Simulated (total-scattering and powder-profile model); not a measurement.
# How small crystallites broaden the lines of Li₂GeF₆

Li₂GeF₆, trigonal, space group P321 (No. 150), a = 8.410 Å and c = 4.620 Å. The lines were simulated for Cu Kα₁ and Kα₂ radiation with everything equal but the crystallites: large ones, ones of 12 nm and 8 nm, and ones with a microstrain of 0.4 %. The left panel shows the shape that the simulation gives one line, without its neighbours; the right one shows the widths of all lines. All widths are those of the Kα₁ line alone; the Kα₂ line beside it widens the peak that is measured.

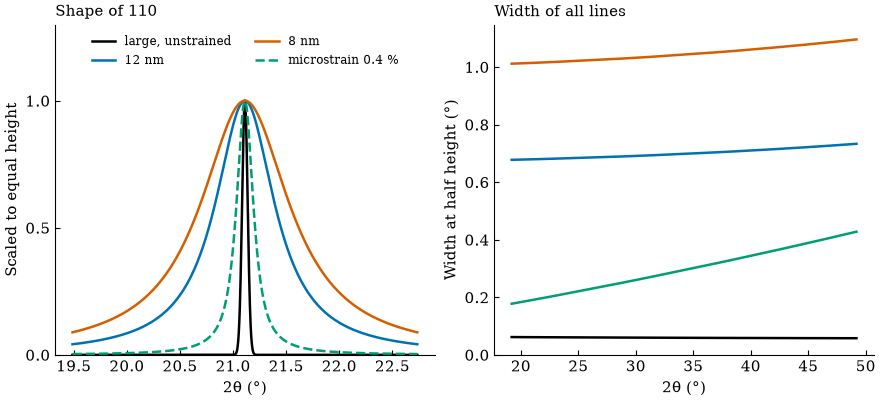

(110) at 21.1° is 0.061° wide for large, unstrained crystallites, which is the instrument's share, and 1.014° for crystallites of 8 nm. Scherrer's formula D = 0.9λ/(β cos θ), with the difference of 0.953° as β, gives 8.5 nm, close to the 8 nm put in. Microstrain, a spread of the lattice constants, broadens lines by 4ε tan θ and so acts most at high angles (0.178° to 0.428° wide over this range at 0.4 %), while the size broadens them by 1/cos θ, nearly evenly at low angles. That difference tells the two apart.
